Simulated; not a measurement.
# CaMg2O3: a trial structure relaxed, part 2 of 3

The task: take a trial cell of CaMg2O3 to zero force and stress.

DFT PBE, scalar-relativistic, plane waves, PAW.

## Step 4: Rough relaxation on the coarse mesh

The input, input.yaml:

```yaml
crystal:
  lattice:
    - [5.52762422, 0.0, 0.0]
    - [-2.76381211, 4.787063, 0.0]
    - [0.0, 0.0, 3.19026067]
  atoms:
    - { symbol: Ca, position: [0.0, 0.0, 0.5] }
    - { symbol: Mg, position: [0.33333333, 0.66666667, 0.5] }
    - { symbol: Mg, position: [0.66666667, 0.33333333, 0.5] }
    - { symbol: O, position: [0.5, 0.5, 0.0] }
    - { symbol: O, position: [0.5, 0.0, 0.0] }
    - { symbol: O, position: [0.0, 0.5, 0.0] }
basis:
  ecutwfc: 420
kpoints:
  mp_grid: { grid: [6, 6, 6] }
hamiltonian:
  xc: pbe
scf:
  occupations: { method: gaussian, width: 0.1 }
  lower_state_search: "off"
output:
  forces: true
  stress: true
  eigenvalues: true
relax:
  adjacent_minimum: "off"
  f_tol: 0.04
  max_steps: 70
  cell: { stress_tol: 0.4 }
```

On the command line:

```bash
dft run input.yaml --threads 1 --pin off --max-ram 2560MiB --backend cpu --events-out ev --progress --plain --runs-dir out
```

What it wrote:

```text
Warning: RAYON_NUM_THREADS=1 ignored (pool sized by the plan → 1); use --threads N
Engine: dft, aarch64-unknown-linux-gnu
Pseudopotentials: kind: paw
Pseudopotential: Ca, paw, valence charge 10, recommended cutoff 420 eV (normal), Ca.paw
Pseudopotential: Mg, paw, valence charge 10, recommended cutoff 420 eV (normal), Mg.paw
Pseudopotential: O, paw, valence charge 6, recommended cutoff 420 eV (normal), O.paw
Functional definition: PBE
  parameter kappa = 0.804
  parameter beta = 0.06672455060314922
  exchange = pbe_x(kappa = kappa, mu = beta*pi^2/3)
  correlation = pbe_c(beta = beta)
Crystal: 6 atoms, lattice volume = 84.418 Å³
Basis set: ecut = 420 eV, 1661 PW (Γ), exchange–correlation on 80×80×48 points (8 copies of the dense FFT grid, shifted against one another)
Bands: 30, of which v1, the nominal top of the filled ones, is band 24 counted from 1 (23 counted from 0)
Symmetry: 24 space group operations
Space group: P6/mmm (ITA 191), of the structure as read, at distance tolerance 4.4e-5 Å
k-points: 28 of 216
Non-local potential: Ca, projectors of the file, l = 0: 3, l = 1: 2, l = 2: 2
Non-local potential: Mg, projectors of the file, l = 0: 3, l = 1: 2, l = 2: 1
Non-local potential: O, projectors of the file, l = 0: 2, l = 1: 2, l = 2: 1
PAW form: soft (Blöchl's): semilocal exchange-correlation on the pseudo side does not see the compensation charge
PAW one-centre angular grid: Ca, 110 points (default); XC on 64 Gauss nodes
PAW one-centre angular grid: Mg, 110 points (default); XC on 64 Gauss nodes
PAW one-centre angular grid: O, 110 points (default); XC on 64 Gauss nodes
Initial density: superposition of atomic densities (neutral atoms: chi_scale 0, normalization atom), corrected by the library's trained network
Initial wavefunctions: pseudopotential atomic-orbital guess
Functional: x = pbe(κ = 0.804, μ = 0.2195149727645171), c = pbe(β = 0.06672455060314922)
SCF iter   1: F=—  HF=-7370.017722 eV  |F-HF|=—  |Δ(HF+E_count)|=         —  Δρ=3.75e-3  dr2=1.33e-2  ethr=1.77e-3  ⟨swp⟩=8.5  Hψ=4420  notcnv=0
preconditioner: auto → Resta (q_TF=auto, 2.483 Å⁻¹)  ε∞=6.3  [insulator: Δε(μ)=0.383 eV  Ē_g=8.579 eV  σ=0.100 eV  W_gap=0.95  n_scr=26 (ndim 8)  ℏωp=19.8 eV  f_vac=0.000  D(μ)=0.32/eV (n_scr^D=0)  ε∞_Penn≈6.3]
SCF iter   2: F=—  HF=-7370.018122 eV  |F-HF|=—  |Δ(HF+E_count)|=   4.01e-4  Δρ=2.03e-3  dr2=4.19e-3  ethr=2.78e-5  ⟨swp⟩=1.0  Hψ=1065  notcnv=0
SCF iter   3: F=—  HF=-7370.018157 eV  |F-HF|=—  |Δ(HF+E_count)|=   3.50e-5  Δρ=9.74e-4  dr2=1.26e-3  ethr=8.74e-6  ⟨swp⟩=2.0  Hψ=1008  notcnv=0
SCF iter   4: F=—  HF=-7370.018011 eV  |F-HF|=—  |Δ(HF+E_count)|=   1.47e-4  Δρ=2.95e-4  dr2=1.36e-4  ethr=2.62e-6  ⟨swp⟩=2.0  Hψ=904  notcnv=0
SCF iter   5: F=—  HF=-7370.018002 eV  |F-HF|=—  |Δ(HF+E_count)|=   8.48e-6  Δρ=6.88e-5  dr2=6.27e-6  ethr=2.84e-7  ⟨swp⟩=2.1  Hψ=1109  notcnv=0
SCF iter   6: F=—  HF=-7370.017968 eV  |F-HF|=—  |Δ(HF+E_count)|=   3.47e-5  Δρ=1.32e-5  dr2=1.73e-7  ethr=1.31e-8  ⟨swp⟩=2.0  Hψ=1161  notcnv=0
SCF iter   7: F=-7370.017968 eV  HF=-7370.017968 eV  |F-HF|=1.44e-8  |Δ(HF+E_count)|=   6.64e-8  Δρ=4.68e-6  dr2=2.39e-8  ethr=2.08e-10  ⟨swp⟩=8.0  Hψ=3558  notcnv=0
SCF 1 converged in 7 iterations: F = -7370.017968 eV  dr2 = 2.39e-8
relax step   1: F+E_penalty+E_count = -7370.01796774 eV  Δ(F+E_penalty+E_count) = +0.000e0 eV  max|allowed force component| = 1.812e-17 eV/Å  Δτ_max = 0.0000 Å  P = -13.349 GPa  Ω = 84.418 Å³  (7 SCF iters, dr2 threshold 1.00e-7 eV, accepted)
Crystal: 6 atoms, lattice volume = 80.952 Å³
Basis set: ecut = 420 eV, 1571 PW (Γ), exchange–correlation on 80×80×48 points (8 copies of the dense FFT grid, shifted against one another)
Initial density: handed on by an earlier stage of this run
Initial wavefunctions: those handed on with the density
iter 1 solved again at ethr=3.40e-5 eV; its pass at ethr=3.10e-3 eV (dr2=1.63e-2 eV) is discarded
SCF iter   1: F=—  HF=-7370.804468 eV  |F-HF|=—  |Δ(HF+E_count)|=         —  Δρ=6.23e-3  dr2=1.70e-2  ethr=3.40e-5  ⟨swp⟩=2.2  Hψ=4027  notcnv=0
preconditioner: auto → Resta (q_TF=auto, 2.501 Å⁻¹)  ε∞=6.4  [insulator: Δε(μ)=0.249 eV  Ē_g=8.708 eV  σ=0.100 eV  W_gap=0.89  n_scr=26 (ndim 8)  ℏωp=20.2 eV  f_vac=0.000  D(μ)=0.34/eV (n_scr^D=0)  ε∞_Penn≈6.4]
SCF iter   2: F=—  HF=-7370.801826 eV  |F-HF|=—  |Δ(HF+E_count)|=   2.64e-3  Δρ=3.03e-3  dr2=4.11e-3  ethr=3.40e-5  ⟨swp⟩=2.1  Hψ=1153  notcnv=0
SCF iter   3: F=—  HF=-7370.801340 eV  |F-HF|=—  |Δ(HF+E_count)|=   4.86e-4  Δρ=5.98e-4  dr2=3.94e-4  ethr=8.56e-6  ⟨swp⟩=2.4  Hψ=1416  notcnv=0
SCF iter   4: F=—  HF=-7370.801334 eV  |F-HF|=—  |Δ(HF+E_count)|=   6.72e-6  Δρ=1.66e-4  dr2=2.46e-5  ethr=8.20e-7  ⟨swp⟩=2.5  Hψ=1194  notcnv=0
SCF iter   5: F=—  HF=-7370.801337 eV  |F-HF|=—  |Δ(HF+E_count)|=   3.32e-6  Δρ=2.81e-5  dr2=8.00e-7  ethr=5.12e-8  ⟨swp⟩=2.5  Hψ=1346  notcnv=0
SCF iter   6: F=-7370.801337 eV  HF=-7370.801337 eV  |F-HF|=9.34e-9  |Δ(HF+E_count)|=   2.69e-7  Δρ=9.19e-6  dr2=5.85e-8  ethr=1.25e-9  ⟨swp⟩=5.4  Hψ=3265  notcnv=0
SCF 2 converged in 6 iterations: F = -7370.801337 eV  dr2 = 5.85e-8
relax step   2: F+E_penalty+E_count = -7370.80133738 eV  Δ(F+E_penalty+E_count) = -7.834e-1 eV  max|allowed force component| = 3.238e-17 eV/Å  Δτ_max = 0.0000 Å  P = -11.144 GPa  Ω = 80.952 Å³  energy of the carried Pulay correction = +9.001e-3 eV  (6 SCF iters, dr2 threshold 6.00e-7 eV, accepted)
Crystal: 6 atoms, lattice volume = 74.808 Å³
Basis set: ecut = 420 eV, 1443 PW (Γ), exchange–correlation on 80×80×48 points (8 copies of the dense FFT grid, shifted against one another)
iter 1 solved again at ethr=3.86e-5 eV; its pass at ethr=3.10e-3 eV (dr2=1.85e-2 eV) is discarded
SCF iter   1: F=—  HF=-7371.308800 eV  |F-HF|=—  |Δ(HF+E_count)|=         —  Δρ=6.66e-3  dr2=1.92e-2  ethr=3.86e-5  ⟨swp⟩=2.0  Hψ=4070  notcnv=0
preconditioner: auto → none  [insulator: Δε(μ)=0.151 eV  Ē_g=9.005 eV  σ=0.100 eV  W_gap=0.71  n_scr=14 (ndim 8)  ℏωp=21.0 eV  f_vac=0.000  D(μ)=0.58/eV (n_scr^D=0)  ε∞_Penn≈6.5]
SCF iter   2: F=—  HF=-7371.302962 eV  |F-HF|=—  |Δ(HF+E_count)|=   5.84e-3  Δρ=2.78e-3  dr2=3.41e-3  ethr=3.86e-5  ⟨swp⟩=2.4  Hψ=1531  notcnv=0
SCF iter   3: F=—  HF=-7371.302590 eV  |F-HF|=—  |Δ(HF+E_count)|=   3.72e-4  Δρ=6.33e-4  dr2=3.64e-4  ethr=7.10e-6  ⟨swp⟩=2.0  Hψ=1177  notcnv=0
SCF iter   4: F=—  HF=-7371.302514 eV  |F-HF|=—  |Δ(HF+E_count)|=   7.59e-5  Δρ=2.28e-4  dr2=4.02e-5  ethr=7.58e-7  ⟨swp⟩=2.0  Hψ=997  notcnv=0
SCF iter   5: F=—  HF=-7371.302519 eV  |F-HF|=—  |Δ(HF+E_count)|=   4.91e-6  Δρ=6.25e-5  dr2=2.89e-6  ethr=8.38e-8  ⟨swp⟩=2.0  Hψ=1208  notcnv=0
SCF iter   6: F=-7371.302519 eV  HF=-7371.302519 eV  |F-HF|=6.58e-9  |Δ(HF+E_count)|=   5.45e-7  Δρ=7.00e-6  dr2=2.83e-8  ethr=1.25e-9  ⟨swp⟩=5.2  Hψ=3272  notcnv=0
SCF 3 converged in 6 iterations: F = -7371.302519 eV  dr2 = 2.83e-8
relax step   3: F+E_penalty+E_count = -7371.30251947 eV  Δ(F+E_penalty+E_count) = -5.012e-1 eV  max|allowed force component| = 2.853e-17 eV/Å  Δτ_max = 0.0000 Å  P = -5.095 GPa  Ω = 74.808 Å³  energy of the carried Pulay correction = +2.659e-2 eV  (6 SCF iters, dr2 threshold 6.00e-7 eV, accepted)
[... 12 lines left out ...]
relax step   4: F+E_penalty+E_count = -7371.38298546 eV  Δ(F+E_penalty+E_count) = -8.047e-2 eV  max|allowed force component| = 6.939e-18 eV/Å  Δτ_max = 0.0000 Å  P = +1.841 GPa  Ω = 69.953 Å³  energy of the carried Pulay correction = +4.169e-2 eV  (6 SCF iters, dr2 threshold 6.00e-7 eV, accepted)
[... 12 lines left out ...]
relax step   5: F+E_penalty+E_count = -7371.38628434 eV  Δ(F+E_penalty+E_count) = -3.299e-3 eV  max|allowed force component| = 3.893e-17 eV/Å  Δτ_max = 0.0000 Å  P = +0.018 GPa  Ω = 71.083 Å³  energy of the carried Pulay correction = +3.808e-2 eV  (6 SCF iters, dr2 threshold 6.00e-7 eV, accepted)
[... 11 lines left out ...]
relax step   6: F+E_penalty+E_count = -7371.37254037 eV  Δ(F+E_penalty+E_count) = +1.374e-2 eV  max|allowed force component| = 3.893e-17 eV/Å  Δτ_max = 0.0000 Å  P = -0.402 GPa  Ω = 71.083 Å³  stress off target by 5.04e-1 GPa  SCF on the basis re-selected at this cell (its energy is not comparable with the rows above)  (6 SCF iters)
[... 13 lines left out ...]
relax step   7: F+E_penalty+E_count = -7371.37366364 eV  Δ(F+E_penalty+E_count) = -1.123e-3 eV  max|allowed force component| = 3.084e-18 eV/Å  Δτ_max = 0.0000 Å  P = +0.007 GPa  Ω = 70.823 Å³  energy of the carried Pulay correction = +7.995e-4 eV  (6 SCF iters, dr2 threshold 6.00e-7 eV, accepted)
iter 1 solved again at ethr=2.70e-6 eV; its pass at ethr=3.10e-3 eV (dr2=1.30e-3 eV) is discarded
SCF iter   1: F=—  HF=-7371.372859 eV  |F-HF|=—  |Δ(HF+E_count)|=         —  Δρ=3.30e-5  dr2=2.17e-7  ethr=2.70e-6  ⟨swp⟩=2.0  Hψ=5959  notcnv=0
eigensolver tolerance schedule: the retry pair's looser diagonalisation over-reported the residual by 5985.97 of it (diagonalisation noise at an unbounded share of the residual, at the tolerance the schedule requests for it); recorded, not acted on — ethr = c·dr2/N_el stays at c = 1.0e-1
preconditioner: auto → none  [insulator: Δε(μ)=0.160 eV  Ē_g=12.729 eV  σ=0.100 eV  W_gap=0.74  n_scr=14 (ndim 8)  ℏωp=24.2 eV  f_vac=0.000  D(μ)=0.53/eV (n_scr^D=0)  ε∞_Penn≈4.6]
SCF iter   2: F=—  HF=-7371.372728 eV  |F-HF|=—  |Δ(HF+E_count)|=   1.32e-4  Δρ=2.06e-5  dr2=2.68e-7  ethr=4.51e-10  ⟨swp⟩=3.1  Hψ=1879  notcnv=0
SCF iter   3: F=—  HF=-7371.372728 eV  |F-HF|=—  |Δ(HF+E_count)|=   1.26e-8  Δρ=1.01e-5  dr2=1.46e-8  ethr=4.51e-10  ⟨swp⟩=1.3  Hψ=864  notcnv=0
iter 4 did not close the SCF: its close was put off for the readings that it lacked (scf_convergence_deferred on its scf_iter line)
SCF iter   4: F=-7371.372728 eV  HF=-7371.372728 eV  |F-HF|=1.92e-9  |Δ(HF+E_count)|=   3.17e-8  Δρ=2.14e-6  dr2=3.35e-9  ethr=3.03e-11  ⟨swp⟩=2.0  Hψ=1291  notcnv=0
iter 5 did not close the SCF: its close was put off for the readings that it lacked (scf_convergence_deferred on its scf_iter line)
SCF iter   5: F=-7371.372728 eV  HF=-7371.372728 eV  |F-HF|=4.98e-10  |Δ(HF+E_count)|=  1.82e-10  Δρ=7.58e-7  dr2=6.90e-10  ethr=6.98e-12  ⟨swp⟩=1.0  Hψ=840  notcnv=0
SCF iter   6: F=-7371.372728 eV  HF=-7371.372728 eV  |F-HF|=4.18e-11  |Δ(HF+E_count)|=  7.09e-11  Δρ=2.43e-7  dr2=6.75e-11  ethr=1.44e-12  ⟨swp⟩=3.0  Hψ=2224  notcnv=0
SCF 8 converged in 6 iterations: F = -7371.372728 eV  dr2 = 6.75e-11
relax step   8: F+E_penalty+E_count = -7371.37272759 eV  Δ(F+E_penalty+E_count) = +9.361e-4 eV  max|allowed force component| = 1.388e-17 eV/Å  Δτ_max = 0.0000 Å  P = -0.009 GPa  Ω = 70.823 Å³  stress off target by 3.57e-2 GPa  SCF on the basis re-selected at this cell (its energy is not comparable with the rows above)  (6 SCF iters)
basis re-selected at this cell: Δ(F+E_penalty+E_count) = +9.361e-4 eV, ΔP = -0.015 GPa vs the last step (what re-selecting the basis moved, of the pressure what is left beyond the Pulay correction that the steps carried, after the strain that the cell walked since its last selection, with what the two solves' SCF thresholds leave and, on support functions, any second-order correction that the steps lacked; it is no measure of the basis error at this ecutwfc). This SCF's stress stands 3.57e-2 GPa from its target on what of the cell is left free (relax.cell.stress_tol is 4.00e-1 GPa) and its largest allowed force component is 1.39e-17 eV/Å (relax.f_tol is 4.00e-2 eV/Å): within both
SCF converged after 6 iterations
Free energy (F): -7371.372728 eV
Harris-Foulkes:  -7371.372728 eV  (|F-HF|=4.18e-11)
Internal energy: -7371.370040 eV  (E = F + TS)
E sigma→0 (E₀):  -7371.371384 eV
Entropy (-TS):   -0.002688 eV (-0.448 meV/atom)
Fermi energy:    8.512791 eV
--- Per-component energies (eV) ---
  E_band       = -723.212879
  E_kinetic    = 960.962657
  E_local      = -4548.899303  (includes V_loc(G=0)·N_el)
  E_nonlocal   = 397.214843
  E_hartree    = 1613.132507
  E_xc         = -421.434454
  E_vxc        = -534.917069  (∫ρ·V_xc dr)
  E_paw        = -1915.318075  (= ΣΔE_a)
  E_vpaw       = -223.846139  (= ΣTr[D̂ρ^β])
  E_aug_tail   = 0.007307  (compensation charges beyond the density's cutoff)
  E_ewald      = -3457.035522
  E_smearing   = -0.002688  (= −TS)
  E_closure    = -0.000000  (closes the sum)
  Σ components = -7371.372728   (vs F -7371.372728, Δ=0.00e0)
--- Forces (eV/Å), atoms counted from 1 ---
  atom   1  Ca     0.00000000     0.00000000     0.00000000
  atom   2  Mg    -0.00000000     0.00000000    -0.00000000
  atom   3  Mg    -0.00000000     0.00000000     0.00000000
  atom   4  O     -0.00000000     0.00000000     0.00000000
  atom   5  O      0.00000000     0.00000000     0.00000000
  atom   6  O     -0.00000000     0.00000000     0.00000000
  max |Σ_I F_I| component: 2.78e-17 eV/Å
--- Stress (GPa, compression-positive) ---
        0.004886      -0.000000      -0.000000
       -0.000000       0.004886       0.000000
       -0.000000       0.000000      -0.035724
  P = ⅓ Tr σ = -0.0087 GPa (-0.087 kbar)
--- Band table (eV; the first three rows and the last of 28) ---
  k-point 0: bands = ["-64.4324", "-64.4300", "-33.8180", "-31.2406", "-31.2406", "-31.2183", "-31.2183", "-31.0910", "-31.0858", "-14.6700", "-14.6700", "-14.3162", "-8.9771", "-7.7273", "-7.7273", "3.3880", "4.8243", "4.8243", "7.4720", "7.9735", "7.9735", "7.9941", "8.1924", "8.1924", "8.3507", "10.3070", "11.0931", "11.0931", "13.3806", "13.3806"]
  k-point 1: bands = ["-64.4308", "-64.4284", "-33.7668", "-31.2375", "-31.2375", "-31.2160", "-31.2160", "-31.1114", "-31.1048", "-14.6594", "-14.6265", "-14.6265", "-8.7807", "-7.6112", "-7.6112", "3.6330", "4.9439", "4.9439", "6.0053", "7.0587", "7.0587", "8.0993", "8.2325", "8.2325", "9.4823", "11.3412", "11.5059", "11.5059", "12.6362", "12.6362"]
  k-point 2: bands = ["-64.4277", "-64.4253", "-33.6620", "-31.2312", "-31.2312", "-31.2112", "-31.2112", "-31.1520", "-31.1426", "-15.3039", "-14.5381", "-14.5381", "-8.3545", "-7.3628", "-7.3628", "4.0746", "4.1728", "5.1761", "5.1761", "5.6258", "5.6258", "8.3018", "8.3018", "8.3188", "11.6581", "11.6581", "12.1455", "12.1455", "12.1737", "12.6858"]
  k-point 27: bands = ["-64.4249", "-64.4249", "-33.6087", "-31.2294", "-31.2185", "-31.2185", "-31.2071", "-31.1668", "-31.1668", "-15.6053", "-14.4956", "-14.4956", "-7.7226", "-7.7226", "-7.2374", "4.2065", "4.2065", "4.9996", "5.8004", "5.8004", "6.1623", "7.1760", "7.1760", "7.7580", "10.4839", "10.4839", "11.8039", "11.8231", "11.8231", "16.1497"]
--- Relaxed structure (6 steps of the walk, 6 accepted, 2 SCFs on fresh bases) ---
  F+E_penalty+E_count = -7371.37272759 eV   max|allowed force component| = 1.388e-17 eV/Å   (the final SCF, on the basis selected at the relaxed cell)
  cell:  # Å, volume = 70.8234 Å³
    - [5.400511751289529, -4.3480206971591685e-34, 0.0]
    - [-2.7002558756447645, 4.67698037005312, 0.0]
    - [0.0, 0.0, 2.803988001826056]
  atoms:
    - { symbol: Ca, position: [3.377997609486706e-35, 7.264106429672221e-35, 0.5000000000000001] }
    - { symbol: Mg, position: [0.3333333333333334, 0.6666666666666669, 0.5000000000000001] }
    - { symbol: Mg, position: [0.6666666666666667, 0.3333333333333334, 0.5000000000000001] }
    - { symbol: O, position: [0.5, 0.5000000000000001, 0.0] }
    - { symbol: O, position: [0.5, -7.822883847339326e-36, 0.0] }
    - { symbol: O, position: [5.551115123125783e-17, 0.5000000000000001, 0.0] }
```

Wall time 62 s (1 thread of Arm Neoverse N1, shared host); peak memory 0.37 GiB.

Step by step:

```csv
step,E - E(step 1) (eV/cell),largest force component (eV/Å),pressure (GPa),volume (Å³)
1,0.0000,0.0000,-13.35,84.42
2,-0.7834,0.0000,-11.14,80.95
3,-1.2846,0.0000,-5.09,74.81
4,-1.3650,0.0000,1.84,69.95
5,-1.3683,0.0000,0.02,71.08
6,-1.3546,0.0000,-0.40,71.08
7,-1.3557,0.0000,0.01,70.82
8,-1.3548,0.0000,-0.01,70.82
```

Step 1 is the start. Steps 6, 8 each repeat the geometry before them on a plane-wave basis chosen anew, so the energy can jump there without any move.

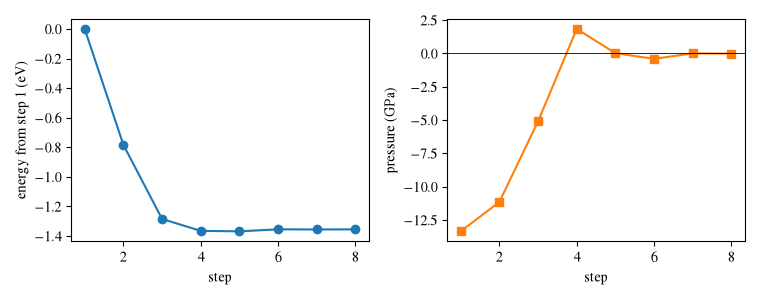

Energy and pressure along the relaxation.

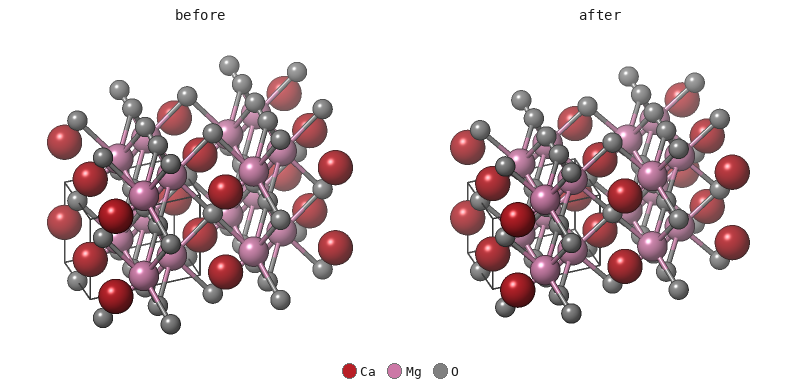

Before and after, at one scale.

|  | before | after | change |
| --- | --- | --- | --- |
| a (Å) | 5.528 | 5.401 | -2.3 % |
| b (Å) | 5.528 | 5.401 | -2.3 % |
| c (Å) | 3.190 | 2.804 | -12.1 % |
| volume (Å³/atom) | 14.07 | 11.80 | -16.1 % |
| shortest distance (Å) | 2.256 | 2.097 | -7.1 % |
| space group (0.01 Å) | P6/mmm | P6/mmm | same |

The run keeps the 24 symmetry operations of the start, so it could not have lowered the symmetry.

[end of part 2 of 3]
